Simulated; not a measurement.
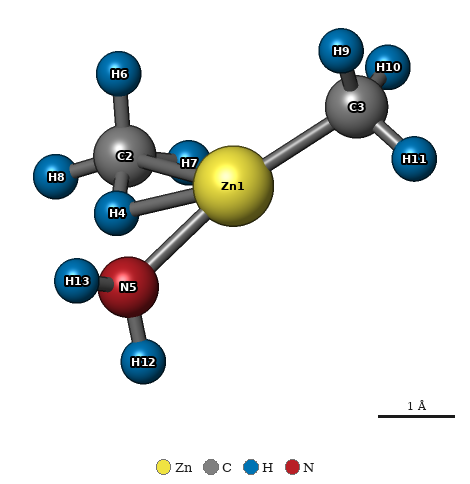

Fig. 1: The starting structure (ball-and-stick view, seen at a tilt; atoms are numbered from 1 in the order of the input). Sticks mark near contacts.

## Run report: C2H9NZn, geometry relaxation (part 1 of 2)

- system: C2H9NZn
- method: RKS PBE0-D4/def2-TZVP

The geometry is a transition state displaced along its imaginary mode. The reaction was set up to form Zn1–N5 and C2–H4 and to break Zn1–C2 and H4–N5 (atoms counted from 1 in the order of the input); sticks are drawn by distance alone. Figures and captions count atoms from 1; the log counts them from 0 in places.

Log
```
Functional definition: PBE0
  name "PBE0"
  cite "Adamo & Barone, J. Chem. Phys. 110, 6158 (1999) doi:10.1063/1.478522"
  cite "Perdew, Burke & Ernzerhof, Phys. Rev. Lett. 77, 3865 (1996) doi:10.1103/PhysRevLett.77.3865"
  parent pbe
  parameter a = 0.25
  parameter kappa = 0.804
  parameter beta = 0.06672455060314922
  exchange = (1 - a)*pbe_x(kappa = kappa, mu = beta*pi^2/3) + a*exact_x
  correlation = pbe_c(beta = beta)
1452 factors; their error is unknown
mean field evaluation 1: about -52102.5574 eV, gradient 9.6e1 eV
mean field evaluation 2: about -52083.4987 eV, gradient 1.4e2 eV
mean field evaluation 4: about -52119.7974 eV, gradient 7.7e0 eV
mean field evaluation 8: about -52119.9096 eV, gradient 2.2e-1 eV
mean field evaluation 16: about -52119.9832 eV, gradient 1.4e-4 eV
mean field -52119.98323529 eV, -1915.3740557033 hartree, gradient 2.1e-5 eV, S^2 0.000000; 0 other end points of the search recorded, 0 dependent functions left out
the calculation of the forces begins
reference -52119.98327269 eV, -1915.3740570778 hartree; 29, 29 occupied and 166, 166 virtual orbitals, 1452 factors
relax step   1: F+E_penalty+E_count = -52120.15457404 eV  Δ(F+E_penalty+E_count) = +0.000e0 eV  max|allowed force component| = 2.411e0 eV/Å  Δτ_max = 0.0000 Å  (28 SCF iters, accepted)
these checks for a lower state are left out or cut short: starts, cluster_reference, orbital_swaps, neighbouring_geometries, increment
1452 factors; their error is unknown
mean field -52120.42504662 eV, -1915.3902919704 hartree, gradient 2.3e-5 eV, S^2 0.000000; 0 other end points of the search recorded, 0 dependent functions left out
[... from here on the field's lines of each further geometry are left out, up to the last ...]
relax step   2: F+E_penalty+E_count = -52120.59315057 eV  Δ(F+E_penalty+E_count) = -4.386e-1 eV  max|allowed force component| = 9.621e-1 eV/Å  Δτ_max = 0.1912 Å  (31 SCF iters, accepted)
relax step   3: F+E_penalty+E_count = -52120.90941800 eV  Δ(F+E_penalty+E_count) = -3.163e-1 eV  max|allowed force component| = 6.495e-1 eV/Å  Δτ_max = 0.2000 Å  (30 SCF iters, accepted)
relax step   4: F+E_penalty+E_count = -52121.13865582 eV  Δ(F+E_penalty+E_count) = -2.292e-1 eV  max|allowed force component| = 2.794e-1 eV/Å  Δτ_max = 0.1951 Å  (30 SCF iters, accepted)
relax step   5: F+E_penalty+E_count = -52121.22692574 eV  Δ(F+E_penalty+E_count) = -8.827e-2 eV  max|allowed force component| = 3.484e-1 eV/Å  Δτ_max = 0.2000 Å  (31 SCF iters, accepted)
relax step   6: F+E_penalty+E_count = -52121.24242376 eV  Δ(F+E_penalty+E_count) = -1.550e-2 eV  max|allowed force component| = 1.666e-1 eV/Å  Δτ_max = 0.2000 Å  (30 SCF iters, accepted)
relax step   7: F+E_penalty+E_count = -52121.24520328 eV  Δ(F+E_penalty+E_count) = -2.780e-3 eV  max|allowed force component| = 9.806e-2 eV/Å  Δτ_max = 0.0486 Å  (33 SCF iters, accepted)
relax step   8: F+E_penalty+E_count = -52121.24642452 eV  Δ(F+E_penalty+E_count) = -1.221e-3 eV  max|allowed force component| = 1.194e-2 eV/Å  Δτ_max = 0.0383 Å  (31 SCF iters, accepted)
relax step   9: F+E_penalty+E_count = -52121.24678263 eV  Δ(F+E_penalty+E_count) = -3.581e-4 eV  max|allowed force component| = 1.068e-2 eV/Å  Δτ_max = 0.0409 Å  (31 SCF iters, accepted)
relax step  10: F+E_penalty+E_count = -52121.24691756 eV  Δ(F+E_penalty+E_count) = -1.349e-4 eV  max|allowed force component| = 2.370e-2 eV/Å  Δτ_max = 0.0469 Å  (32 SCF iters, accepted)
relax step  11: F+E_penalty+E_count = -52121.24696701 eV  Δ(F+E_penalty+E_count) = -4.945e-5 eV  max|allowed force component| = 9.381e-3 eV/Å  Δτ_max = 0.0069 Å  (34 SCF iters, accepted)
relax step  12: F+E_penalty+E_count = -52121.24699679 eV  Δ(F+E_penalty+E_count) = -2.978e-5 eV  max|allowed force component| = 2.175e-3 eV/Å  Δτ_max = 0.0165 Å  (32 SCF iters, accepted)
relax step  13: F+E_penalty+E_count = -52121.24700547 eV  Δ(F+E_penalty+E_count) = -8.679e-6 eV  max|allowed force component| = 2.419e-3 eV/Å  Δτ_max = 0.0078 Å  (33 SCF iters, accepted)
relax step  14: F+E_penalty+E_count = -52121.24702530 eV  Δ(F+E_penalty+E_count) = -1.983e-5 eV  max|allowed force component| = 6.952e-3 eV/Å  Δτ_max = 0.0255 Å  (31 SCF iters, accepted)
relax step  15: F+E_penalty+E_count = -52121.24703909 eV  Δ(F+E_penalty+E_count) = -1.380e-5 eV  max|allowed force component| = 7.334e-3 eV/Å  Δτ_max = 0.0097 Å  (33 SCF iters, accepted)
relax step  16: F+E_penalty+E_count = -52121.24703344 eV  Δ(F+E_penalty+E_count) = +5.653e-6 eV  max|allowed force component| = 3.875e-2 eV/Å  Δτ_max = 0.0513 Å  (31 SCF iters, rejected (line search))
relax step  17: F+E_penalty+E_count = -52121.24698218 eV  Δ(F+E_penalty+E_count) = +5.692e-5 eV  max|allowed force component| = 4.036e-2 eV/Å  Δτ_max = 0.0250 Å  (32 SCF iters, rejected (line search))
relax step  18: F+E_penalty+E_count = -52121.24706620 eV  Δ(F+E_penalty+E_count) = -2.711e-5 eV  max|allowed force component| = 2.902e-3 eV/Å  Δτ_max = 0.0123 Å  (33 SCF iters, accepted)
relax step  19: F+E_penalty+E_count = -52121.24710294 eV  Δ(F+E_penalty+E_count) = -3.674e-5 eV  max|allowed force component| = 3.001e-2 eV/Å  Δτ_max = 0.0559 Å  (30 SCF iters, accepted)
relax step  20: F+E_penalty+E_count = -52121.24714787 eV  Δ(F+E_penalty+E_count) = -4.493e-5 eV  max|allowed force component| = 1.381e-2 eV/Å  Δτ_max = 0.0099 Å  (32 SCF iters, accepted)
relax step  21: F+E_penalty+E_count = -52121.24719492 eV  Δ(F+E_penalty+E_count) = -4.705e-5 eV  max|allowed force component| = 1.766e-2 eV/Å  Δτ_max = 0.0198 Å  (31 SCF iters, accepted)
relax step  22: F+E_penalty+E_count = -52121.24431203 eV  Δ(F+E_penalty+E_count) = +2.883e-3 eV  max|allowed force component| = 2.477e-1 eV/Å  Δτ_max = 0.1107 Å  (32 SCF iters, rejected (line search))
relax step  23: F+E_penalty+E_count = -52121.24723654 eV  Δ(F+E_penalty+E_count) = -4.162e-5 eV  max|allowed force component| = 6.472e-3 eV/Å  Δτ_max = 0.0118 Å  (32 SCF iters, accepted)
relax step  24: F+E_penalty+E_count = -52121.24690169 eV  Δ(F+E_penalty+E_count) = +3.348e-4 eV  max|allowed force component| = 1.341e-1 eV/Å  Δτ_max = 0.0845 Å  (32 SCF iters, rejected (line search))
relax step  25: F+E_penalty+E_count = -52121.24166729 eV  Δ(F+E_penalty+E_count) = +5.569e-3 eV  max|allowed force component| = 3.441e-1 eV/Å  Δτ_max = 0.0196 Å  (33 SCF iters, rejected (line search))
the calculation of the forces begins
reference -52121.09868454 eV, -1915.4150477074 hartree; 29, 29 occupied and 166, 166 virtual orbitals, 1452 factors
relax step  26: F+E_penalty+E_count = -52121.24726675 eV  Δ(F+E_penalty+E_count) = -3.021e-5 eV  max|allowed force component| = 3.952e-3 eV/Å  Δτ_max = 0.0098 Å  (33 SCF iters, accepted)
```

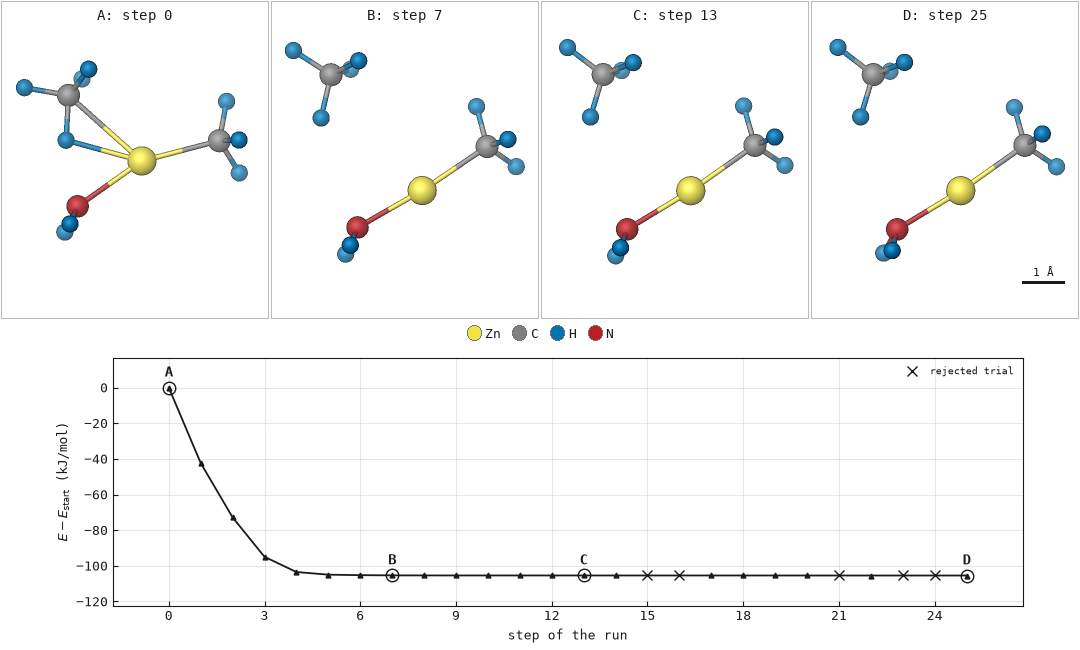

Fig. 2: Frames of the relaxation (ball-and-stick view, seen at a tilt) above the curves, on which the letters mark them (the first geometry is step 0 here and step 1 in the log).

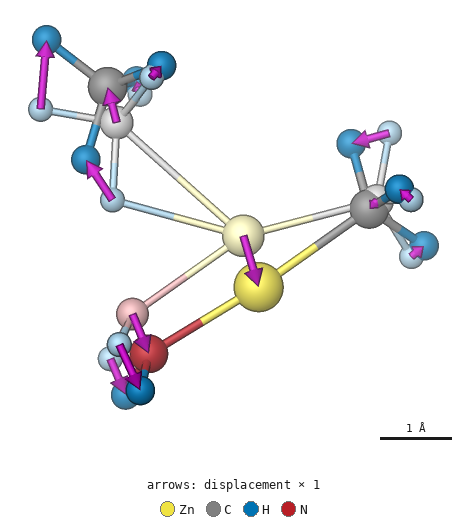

Fig. 3: Start (faint) and end (solid) with the displacements as pink arrows, at true length (ball-and-stick view, seen at a tilt). The two geometries are laid on each other by the best rigid fit. Over 25 geometry steps the energy falls by 105.4 kJ/mol. Largest force component: 2.4 eV/Å at the start, 0.004 eV/Å at the end. The line search rejected the trial steps at points 15, 16, 21, 23, 24 (counted from 0) and went back. H8 moves most after the best rigid fit: 0.98 Å. Largest moves by element: H 0.98 Å, Zn 0.76 Å, N 0.61 Å, C 0.52 Å. Among the contacts that change: Zn1–C2 2.397 → 3.544 Å, Zn1–H4 1.915 → 3.028 Å, Zn1–N5 1.932 → 1.827 Å, Zn1–C3 1.960 → 1.927 Å. Among the angles that change: C3–Zn1–N5 159.5° → 176.1°, H4–C2–H8 96.2° → 109.6°, H4–C2–H6 120.1° → 109.8°. (Atoms are counted from 1 in the order of the input.)

```
1452 factors; their error is unknown
mean field -52121.09864640 eV, -1915.4150463057 hartree, gradient 3.8e-5 eV, S^2 0.000000; 1 other end points of the search recorded, 0 dependent functions left out
the calculation of the forces begins
reference -52121.09868454 eV, -1915.4150477074 hartree; 29, 29 occupied and 166, 166 virtual orbitals, 1452 factors
Total energy: -52121.24730489 eV, -1915.4205094044 hartree
Atom 0 at    -0.766232     0.932461    -0.610520 Å, force    -0.003287    -0.003952    -0.002438 eV/Å
Atom 1 at     1.497825    -1.136587     1.164853 Å, force    -0.000308    -0.000010    -0.000473 eV/Å
Atom 2 at    -1.728653    -0.603762    -1.265174 Å, force     0.001329     0.001220     0.000345 eV/Å
Atom 3 at     1.480969    -0.045924     1.168418 Å, force     0.000173    -0.000226     0.000772 eV/Å
Atom 4 at     0.211670     2.310524     0.082887 Å, force     0.001651     0.003018     0.001472 eV/Å
Atom 5 at     0.518875    -1.521797     1.452336 Å, force     0.000091    -0.000061    -0.000208 eV/Å
Atom 6 at     1.747586    -1.497583     0.166582 Å, force    -0.000211     0.000079    -0.000034 eV/Å
Atom 7 at     2.245708    -1.493756     1.872712 Å, force    -0.000079     0.000269    -0.000190 eV/Å
Atom 8 at    -2.576775    -0.832615    -0.615009 Å, force     0.000416    -0.000169     0.000641 eV/Å
Atom 9 at    -1.079200    -1.481805    -1.291976 Å, force     0.000231     0.000077    -0.000007 eV/Å
Atom 10 at    -2.114290    -0.432049    -2.272428 Å, force    -0.000406     0.000259     0.000203 eV/Å
Atom 11 at     0.816851     2.828826    -0.538168 Å, force     0.000883    -0.000668     0.000417 eV/Å
Atom 12 at    -0.254435     2.973867     0.685588 Å, force    -0.000482     0.000163    -0.000499 eV/Å
Dipole moment:    -0.104422     0.107687    -0.100795 e Å
```

Trajectory as extended XYZ (Å, eV, eV/Å), 26 frames, from step=1 to step=26
```
13
Properties=species:S:1:pos:R:3:forces:R:3 step=1 energy=-52120.15457
Zn   -0.4387    0.3015   -0.3448   -0.5220   0.8451  -0.4235
C     1.2871   -0.6884    0.9923    0.7575  -2.4107   0.7748
C    -1.7782   -0.7493   -1.3161    0.1684   0.1447   0.1427
H     1.0894    0.3808    0.8065   -0.0547   0.0069  -0.0030
N     0.5156    1.8432    0.3234   -0.3934   0.5102  -0.3356
H     0.5507   -1.3029    1.5564    0.1986   0.6174  -0.2335
H     1.6328   -1.3256    0.1560   -0.0869   0.4959   0.1332
H     2.1425   -0.5371    1.6542    0.1838  -0.3643   0.1397
H    -2.7196   -0.7420   -0.7613    0.0019  -0.0221   0.0224
H    -1.5015   -1.7839   -1.5095    0.0631  -0.0703   0.0192
H    -1.9602   -0.2531   -2.2736    0.0100  -0.0318   0.0028
H     1.0839    2.4048   -0.2948   -0.1752   0.1363  -0.1067
H     0.0959    2.4520    1.0112   -0.1511   0.1428  -0.1325
13
Properties=species:S:1:pos:R:3:forces:R:3 step=2 energy=-52120.59315
Zn   -0.4554    0.3960   -0.3596   -0.4032   0.8773  -0.3380
C     1.3289   -0.7866    1.0266    0.5143  -0.3467   0.4576
C    -1.7566   -0.7206   -1.2997    0.1628   0.0045   0.1177
H     1.1300    0.3099    0.8430    0.2134  -0.9621   0.1969
N     0.4880    1.9275    0.2997   -0.2937   0.1371  -0.2346
H     0.5412   -1.3474    1.5543    0.0918   0.3471  -0.1293
H     1.6340   -1.3756    0.1500   -0.0715   0.3047   0.0673
H     2.1940   -0.7156    1.6994   -0.0687  -0.2793  -0.0484
H    -2.6991   -0.7353   -0.7456    0.0191  -0.0079   0.0150
H    -1.4436   -1.7529   -1.4650    0.0391   0.0218   0.0282
H    -1.9562   -0.2604   -2.2722    0.0176  -0.0291   0.0229
H     0.9883    2.5068   -0.3652   -0.1535  -0.0338  -0.0204
H     0.0065    2.5541    0.9345   -0.0676  -0.0337  -0.1349
13
Properties=species:S:1:pos:R:3:forces:R:3 step=3 energy=-52120.90942
Zn   -0.5167    0.5802   -0.4077   -0.3706  -0.0094  -0.3324
C     1.3371   -0.8568    1.0338    0.3560  -0.0977   0.3040
C    -1.6941   -0.7028   -1.2559   -0.0023   0.1294   0.0112
H     1.1542    0.2233    0.8649    0.2161  -0.6495   0.1806
N     0.4639    1.9881    0.2816   -0.1369  -0.0183  -0.0795
H     0.4972   -1.3639    1.5205    0.0514   0.1365  -0.0577
H     1.5934   -1.3940    0.1156   -0.0316   0.1222   0.0409
H     2.2000   -0.8820    1.7084   -0.0722  -0.1909  -0.0526
H    -2.6331   -0.7311   -0.6981   -0.0593  -0.0473  -0.0164
H    -1.3387   -1.7272   -1.3796    0.1344   0.0899   0.0978
H    -1.9142   -0.2954   -2.2458   -0.0953  -0.0813  -0.0760
H     0.9126    2.5573   -0.4140    0.1565   0.3005  -0.2171
H    -0.0617    2.6040    0.8763   -0.1462   0.3161   0.1973
13
Properties=species:S:1:pos:R:3:forces:R:3 step=4 energy=-52121.13866
Zn   -0.6234    0.7066   -0.5023    0.0625   0.2436   0.0511
C     1.4134   -0.9395    1.0947    0.1201  -0.1311   0.0963
C    -1.7278   -0.6705   -1.2797   -0.0697  -0.0747  -0.1652
H     1.2675    0.1299    0.9530    0.0252   0.0604   0.0202
N     0.4004    2.0715    0.2306   -0.2496  -0.0843  -0.1979
H     0.5210   -1.3874    1.5403    0.1082  -0.0062   0.0136
H     1.6186   -1.4212    0.1350    0.0432  -0.0100   0.1020
H     2.2689   -1.0552    1.7659   -0.0975  -0.1909  -0.0725
H    -2.6639   -0.7518   -0.7181    0.0368  -0.0240  -0.0188
H    -1.2727   -1.6689   -1.3301   -0.0121   0.2794   0.0456
H    -1.9875   -0.3536   -2.2987    0.0116  -0.1392   0.1120
H     0.8852    2.6482   -0.4470   -0.0330   0.0442   0.0696
H    -0.0998    2.6917    0.8566    0.0544   0.0328  -0.0560
13
Properties=species:S:1:pos:R:3:forces:R:3 step=5 energy=-52121.22693
Zn   -0.7203    0.8677   -0.5704   -0.2031  -0.2402  -0.1649
C     1.4721   -1.0697    1.1383   -0.0482  -0.0829  -0.0378
C    -1.7377   -0.6131   -1.2853    0.0359   0.1090   0.0127
H     1.3049   -0.0036    0.9679    0.0930  -0.0410   0.0803
N     0.2870    2.2032    0.1416    0.1042   0.3484   0.0901
H     0.5848   -1.5210    1.5869    0.0131   0.0160  -0.0390
H     1.6911   -1.5678    0.1920   -0.0320   0.0093   0.0159
H     2.3161   -1.2091    1.8119    0.0381   0.0447   0.0306
H    -2.6629   -0.7409   -0.7186   -0.0092  -0.0320   0.0030
H    -1.1790   -1.5507   -1.2486    0.0120   0.0265   0.0281
H    -2.0084   -0.4156   -2.3249   -0.0144  -0.0215  -0.0158
H     0.8099    2.7925   -0.4921    0.0464  -0.0679  -0.0625
H    -0.1576    2.8279    0.8012   -0.0357  -0.0683   0.0592
13
Properties=species:S:1:pos:R:3:forces:R:3 step=6 energy=-52121.24242
Zn   -0.7864    0.9294   -0.6258    0.0907  -0.0251   0.0789
C     1.5107   -1.1129    1.1681    0.1041   0.1113   0.0939
C    -1.7506   -0.5951   -1.2930   -0.0783  -0.0935  -0.1027
H     1.4595   -0.0209    1.0936   -0.0515  -0.1666  -0.0389
N     0.2399    2.2579    0.1012   -0.0601  -0.1193  -0.0528
H     0.5771   -1.5089    1.5714    0.0239   0.0428   0.0070
H     1.6878   -1.5513    0.1848    0.0167   0.0408   0.0111
H     2.3345   -1.3779    1.8362   -0.0868  -0.0395  -0.0684
H    -2.6716   -0.7530   -0.7249    0.0153   0.0142  -0.0019
H    -1.1536   -1.5101   -1.2212   -0.0095   0.0984   0.0084
H    -2.0296   -0.4535   -2.3415    0.0092  -0.0187   0.0436
H     0.7756    2.8332   -0.5307    0.0481   0.0751  -0.0356
H    -0.1934    2.8629    0.7818   -0.0218   0.0801   0.0575
13
Properties=species:S:1:pos:R:3:forces:R:3 step=7 energy=-52121.24520
Zn   -0.7969    0.9211   -0.6312    0.0286  -0.0035   0.0269
C     1.5443   -1.1157    1.1919    0.0359   0.0714   0.0349
C    -1.7841   -0.5835   -1.3175   -0.0110  -0.0629  -0.0255
H     1.4798   -0.0272    1.1063   -0.0211  -0.0981  -0.0157
N     0.2313    2.2469    0.0960   -0.0352  -0.0542  -0.0270
H     0.6117   -1.5140    1.5949    0.0212   0.0230   0.0110
H     1.7246   -1.5567    0.2104    0.0180   0.0219   0.0117
H     2.3674   -1.3737    1.8614   -0.0531  -0.0247  -0.0416
H    -2.7075   -0.7350   -0.7524    0.0109   0.0115  -0.0004
H    -1.1904   -1.4994   -1.2412   -0.0204   0.0452  -0.0045
H    -2.0550   -0.4394   -2.3665    0.0104   0.0023   0.0197
H     0.7715    2.8234   -0.5327    0.0235   0.0331  -0.0160
H    -0.1969    2.8530    0.7806   -0.0076   0.0350   0.0264
13
Properties=species:S:1:pos:R:3:forces:R:3 step=8 energy=-52121.24642
Zn   -0.7920    0.9220   -0.6253    0.0094  -0.0043   0.0076
C     1.5411   -1.1229    1.1892   -0.0051   0.0043  -0.0045
C    -1.7747   -0.5886   -1.3096   -0.0008  -0.0052  -0.0022
H     1.4936   -0.0357    1.1167   -0.0024   0.0074  -0.0024
N     0.2220    2.2645    0.0891   -0.0119   0.0086  -0.0083
H     0.6004   -1.5081    1.5839   -0.0059  -0.0014   0.0037
H     1.7187   -1.5508    0.2021    0.0030  -0.0013  -0.0064
H     2.3539   -1.4091    1.8558    0.0096  -0.0118   0.0088
H    -2.6977   -0.7392   -0.7442    0.0029   0.0041   0.0024
H    -1.1799   -1.5020   -1.2328   -0.0003   0.0069   0.0014
H    -2.0448   -0.4442   -2.3581    0.0029   0.0037   0.0014
H     0.7643    2.8404   -0.5397   -0.0022  -0.0054   0.0012
H    -0.2050    2.8735    0.7731    0.0009  -0.0055  -0.0026
13
Properties=species:S:1:pos:R:3:forces:R:3 step=9 energy=-52121.24678
Zn   -0.7834    0.9235   -0.6183    0.0044   0.0063   0.0026
C     1.5307   -1.1292    1.1810    0.0062  -0.0006   0.0057
C    -1.7589   -0.5941   -1.2966   -0.0028   0.0107   0.0008
H     1.5043   -0.0399    1.1259    0.0020  -0.0061   0.0027
N     0.2163    2.2824    0.0839   -0.0026   0.0083  -0.0027
H     0.5804   -1.5026    1.5646   -0.0008   0.0010  -0.0033
H     1.7061   -1.5439    0.1878   -0.0021   0.0000  -0.0009
H     2.3341   -1.4438    1.8474   -0.0068   0.0049  -0.0055
H    -2.6811   -0.7452   -0.7302    0.0000  -0.0006   0.0015
H    -1.1610   -1.5045   -1.2177    0.0066  -0.0089   0.0027
H    -2.0296   -0.4524   -2.3452   -0.0003   0.0008  -0.0017
H     0.7554    2.8577   -0.5482   -0.0056  -0.0078   0.0040
H    -0.2136    2.8918    0.7657    0.0017  -0.0079  -0.0059
```

Run time: the PBE0-D4/def2-TZVP run behind this (13 atoms in its input) took 53 s (wall time) on 8 threads of Arm Neoverse V1. Command: `dft run in.yaml --threads 8 --pin off --events-out ev --progress --plain --max-ram 19148MiB`. The host was shared, so the time is rough. The program was a development build.
